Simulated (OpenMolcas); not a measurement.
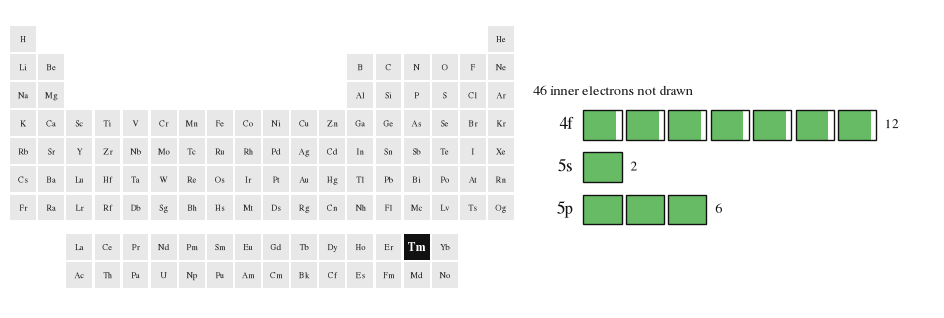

Left, the place of thulium in the periodic table; right, the outer shells of the leading configuration of the lowest level: a box for each of the 2l + 1 orbitals, shaded by the share of the shell that is filled, with the electron count at the right.

**Tm³⁺: multiconfigurational calculation (part 1 of 2)**

- system: Tm³⁺, among 8 point charges of −1 e at 2.94 Å, hexagonal bipyramid (D6h), axial distortion 1.07, whose field is part of the energies.
- method: state-averaged CASSCF, active space 12 electrons in the shell 4f, basis ANO-RCC-VTZP, DKH2 scalar Hamiltonian, spin-orbit coupling by RASSI with atomic mean-field integrals (OpenMolcas)

### The input
```
&GATEWAY
Coord
1

Tm 0.0 0.0 0.0
Basis=ANO-RCC-VTZP
Group=XYZ
NoMove
AngMom=0.0 0.0 0.0
AMFI
XField
4 Angstrom 0
2.940000 0.000000 0.000000 -1.000000
1.470000 2.546115 0.000000 -1.000000
1.470000 -2.546115 0.000000 -1.000000
0.000000 0.000000 3.145800 -1.000000
&SEWARD
&RASSCF
FileOrb=start.orb
Symmetry=1
Spin=3
nActEl=12 0 0
Inactive=15 12
Ras2=0 7
CIRoot=21 21 1
SDav=21
CIMx=300
Iter=120 100
PrWF=0.3
OrbListing=Nothing
MaxOrb=0
>>> COPY $Project.JobIph JOB001
&RASSCF
FileOrb=start.orb
Symmetry=1
Spin=1
nActEl=12 0 0
Inactive=15 12
Ras2=0 7
CIRoot=28 28 1
SDav=28
CIMx=300
Iter=120 100
PrWF=0.3
OrbListing=Nothing
MaxOrb=0
CIOnly
>>> COPY $Project.JobIph JOB002
&RASSI
NrOfJobIphs=2 21 27
1 2 3 4 5 6 7 8 9 10 11 12 13 14 15 16 17 18 19 20 21
1 2 3 4 5 6 7 8 9 10 11 12 13 14 15 16 17 18 19 20 21 22 23 24 25 26 27
IphNames
JOB001
JOB002
EJob
SpinOrbit
DIPRint=1.0
SOCoupling=1000.0
Subsets=2
Property=9
'ANGMOM' 1 'ANGMOM' 2 'ANGMOM' 3 'MLTPL  1' 1 'MLTPL  1' 2 'MLTPL  1' 3
'AMFI' 1 'AMFI' 2 'AMFI' 3
SOProperty=3
'ANGMOM' 1 'ANGMOM' 2 'ANGMOM' 3
```

The file start.orb holds starting orbitals from an earlier step. A driver script formed the levels outside the program, from RASSI's spin-orbit matrix and the active-space energies, averaged over the components of each term or state.

Hardware: 1 CPU thread, shared host.

Run as:
```bash
OMP_NUM_THREADS=1 MOLCAS_MEM=2252 MOLCAS_PROJECT=a pymolcas a.inp > a.log  # once for each step of the input, in one work folder
```

### Log (extracts)
```
--- SEWARD ---
Basis set label: TM.ANO-RCC...8S7P5D3F2G1H.

      Electronic valence basis set:
      ------------------
      Associated Effective Charge  69.000000 au
      Associated Actual Charge     69.000000 au
      Nuclear Model: Point charge

      Shell  nPrim  nBasis  Cartesian Spherical Contaminant
         s      25       8        X
         p      22       7        X
         d      15       5                 X
         f      11       3                 X
         g       4       2                 X
         h       2       1                 X
                  Relativistic Douglas-Kroll-Hess integrals:
                    - DKH order of Hamiltonian: 2
                    - DKH order of Properties : 0
                  Atomic mean-field integrals
--- RASSCF ---
Wave function specifications:
      -----------------------------

      Number of closed shell electrons          54
      Number of electrons in active shells      12
      Max number of holes in RAS1 space          0
      Max nr of electrons in RAS3 space          0
      Number of inactive orbitals               27
      Number of active orbitals                  7
      Number of secondary orbitals              70
      Spin quantum number                      1.0
      State symmetry                             1
Orbital specifications:
      -----------------------

      Symmetry species                           1   2
                                                ag  au
      Frozen orbitals                            0   0
      Inactive orbitals                         15  12
      Active orbitals                            0   7
      RAS1 orbitals                              0   0
      RAS2 orbitals                              0   7
      RAS3 orbitals                              0   0
      Secondary orbitals                        36  34
      Deleted orbitals                           0   0
      Number of basis functions                 51  53
      Number of CSFs                            21
      Number of root(s) required                21
      Iter CI   SX   CI       RASSCF       Energy    max ROT     max BLB   max BLB  Level Ln srch  Step   QN
          iter iter root      energy       change     param      element    value   shift minimum  type update
 Nr of preliminary CI iterations:   1
      Total energies have been shifted. Add               -13000.00 au
        1   1   11    0  -557.41919091    0.00E+00   7.28E-02   19  35 2  4.32E-01*  0.03   0.00    SX    NO
        2   1   13    0  -557.44930894   -3.01E-02*  7.38E-02   15  31 2 -4.36E-01*  0.00   0.00    SX    NO
        3   1   10    0  -557.39333540    5.60E-02*  7.79E-02   16  32 2  5.38E-01*  0.04   0.00    SX    NO
        4   1   13    0  -557.38380488    9.53E-03*  8.35E-02   15  31 2 -5.19E-01*  0.00   0.00    SX    NO
        5   1   10    0  -557.32923782    5.46E-02*  2.60E-02   15  31 2  6.17E-01*  0.07   0.48    LS   YES
        6   1   12    0  -557.55737742   -2.28E-01*  3.42E-02   15  31 2  2.48E-01*  0.00   1.68    SX   YES
        7   1   12    0  -557.57499970   -1.76E-02*  2.81E-02   15  31 2 -1.87E-01*  0.00   0.56    SX   YES
        8   1   12    0  -557.57958966   -4.59E-03*  2.62E-02   15  31 2  1.75E-01*  0.00   0.52    SX   YES
        9   1   12    0  -557.58365378   -4.06E-03*  2.43E-02   16  32 2 -1.55E-01*  0.00   0.52    SX   YES
       10   1   12    0  -557.58474158   -1.09E-03*  2.35E-02   15  31 2  1.54E-01*  0.00   0.51    SX   YES
       11   1   12    0  -557.58652807   -1.79E-03*  2.27E-02   15  31 2 -1.43E-01*  0.00   0.51    SX   YES
       12   1   12    0  -557.58672458   -1.97E-04*  2.23E-02   15  31 2  1.45E-01*  0.00   0.50    SX   YES
       13   1   12    0  -557.58777363   -1.05E-03*  2.20E-02   15  31 2 -1.37E-01*  0.00   0.51    SX   YES
       14   1   11    0  -557.58763473    1.39E-04*  1.58E-02   15  31 2  1.40E-01*  0.00   0.50    SX   YES
       15   1   11    0  -557.59942176   -1.18E-02*  4.77E-03   16  32 2 -6.05E-02*  0.00   0.69    QN   YES
       16   1    8    0  -557.60223007   -2.81E-03* -1.60E-04   15  38 2  8.29E-04*  0.00   0.99    QN   YES
       17   1    7    0  -557.60223183   -1.76E-06* -3.13E-05   15  18 1 -1.83E-04*  0.00   1.10    QN   YES
       18   1    5    0  -557.60223188   -5.12E-08*  1.95E-06    9  18 1  2.29E-05   0.00   1.03    QN   YES
       19   1    3    0  -557.60223188   -2.44E-10   1.99E-07    9  18 1  1.68E-06   0.00   1.04    QN   YES
      Convergence after 19 iterations
       20   1    3    0  -557.60223188   -3.64E-12   1.99E-07    9  18 1 -1.10E-07   0.00   1.04    QN   YES
      Natural orbitals and occupation numbers for root  1
      sym 2:   1.502437   1.497567   1.999996   1.999996   2.000000   1.502437   1.497567
      Natural orbitals and occupation numbers for root  2
      sym 2:   1.502437   1.502437   2.000000   1.999996   1.999996   1.497567   1.497567
      Natural orbitals and occupation numbers for root  3
      sym 2:   1.509588   1.999866   1.490546   1.999866   1.509588   2.000000   1.490546
::    RASSCF root number  1 Total energy: -13557.64022636
::    RASSCF root number  2 Total energy: -13557.64022636
::    RASSCF root number  3 Total energy: -13557.63952055
::    RASSCF root number  4 Total energy: -13557.63952055
::    RASSCF root number  5 Total energy: -13557.63881987
::    RASSCF root number  6 Total energy: -13557.63877386
::    RASSCF root number  7 Total energy: -13557.63818270
::    RASSCF root number  8 Total energy: -13557.63818270
::    RASSCF root number  9 Total energy: -13557.63777579
::    RASSCF root number 10 Total energy: -13557.63777579
::    RASSCF root number 11 Total energy: -13557.63763386
::    RASSCF root number 12 Total energy: -13557.60266329
::    RASSCF root number 13 Total energy: -13557.60256300
::    RASSCF root number 14 Total energy: -13557.60256300
::    RASSCF root number 15 Total energy: -13557.60225625
::    RASSCF root number 16 Total energy: -13557.60225625
::    RASSCF root number 17 Total energy: -13557.60161832
::    RASSCF root number 18 Total energy: -13557.60159862
::    RASSCF root number 19 Total energy: -13557.46997353
::    RASSCF root number 20 Total energy: -13557.46736946
::    RASSCF root number 21 Total energy: -13557.46736946
--- RASSCF ---
Wave function specifications:
      -----------------------------

      Number of closed shell electrons          54
      Number of electrons in active shells      12
      Max number of holes in RAS1 space          0
      Max nr of electrons in RAS3 space          0
      Number of inactive orbitals               27
      Number of active orbitals                  7
      Number of secondary orbitals              70
      Spin quantum number                      0.0
      State symmetry                             1
Orbital specifications:
      -----------------------

      Symmetry species                           1   2
                                                ag  au
      Frozen orbitals                            0   0
      Inactive orbitals                         15  12
      Active orbitals                            0   7
      RAS1 orbitals                              0   0
      RAS2 orbitals                              0   7
      RAS3 orbitals                              0   0
      Secondary orbitals                        36  34
      Deleted orbitals                           0   0
      Number of basis functions                 51  53
      Number of CSFs                            28
      Number of root(s) required                28
      Iter CI   SX   CI       RASSCF       Energy    max ROT     max BLB   max BLB  Level Ln srch  Step   QN
          iter iter root      energy       change     param      element    value   shift minimum  type update
 Nr of preliminary CI iterations:   1
        1   1    0    0-13557.51633709    0.00E+00   0.00E+00   14  30 2 -7.79E-03*  0.00   0.00    SX    NO
      Natural orbitals and occupation numbers for root  1
      sym 2:   2.000000   1.910946   1.910946   1.178107   1.910946   1.910946   1.178107
      Natural orbitals and occupation numbers for root  2
      sym 2:   1.178241   1.910880   1.910879   1.178241   1.910880   1.910879   2.000000
      Natural orbitals and occupation numbers for root  3
      sym 2:   1.874684   1.577464   1.522031   1.999999   1.891619   1.578514   1.555689
::    RASSCF root number  1 Total energy: -13557.59747398
::    RASSCF root number  2 Total energy: -13557.59742436
::    RASSCF root number  3 Total energy: -13557.59730300
::    RASSCF root number  4 Total energy: -13557.59730300
::    RASSCF root number  5 Total energy: -13557.59722822
::    RASSCF root number  6 Total energy: -13557.59722822
::    RASSCF root number  7 Total energy: -13557.59696164
::    RASSCF root number  8 Total energy: -13557.59696164
::    RASSCF root number  9 Total energy: -13557.59684638
::    RASSCF root number 10 Total energy: -13557.51114752
::    RASSCF root number 11 Total energy: -13557.51036182
::    RASSCF root number 12 Total energy: -13557.51036182
::    RASSCF root number 13 Total energy: -13557.50896700
::    RASSCF root number 14 Total energy: -13557.50896700
::    RASSCF root number 15 Total energy: -13557.48571848
::    RASSCF root number 16 Total energy: -13557.48571842
::    RASSCF root number 17 Total energy: -13557.48400196
::    RASSCF root number 18 Total energy: -13557.48400196
::    RASSCF root number 19 Total energy: -13557.48275657
::    RASSCF root number 20 Total energy: -13557.48275657
::    RASSCF root number 21 Total energy: -13557.48189179
::    RASSCF root number 22 Total energy: -13557.48188351
::    RASSCF root number 23 Total energy: -13557.48131972
::    RASSCF root number 24 Total energy: -13557.48131972
::    RASSCF root number 25 Total energy: -13557.48099972
::    RASSCF root number 26 Total energy: -13557.48099972
::    RASSCF root number 27 Total energy: -13557.48089648
::    RASSCF root number 28 Total energy: -13557.25863844
```

(Continued in part 2.) Outcome of the run: converged.

The OpenMolcas run behind this took 12 s (wall time) on one thread (processor not recorded).
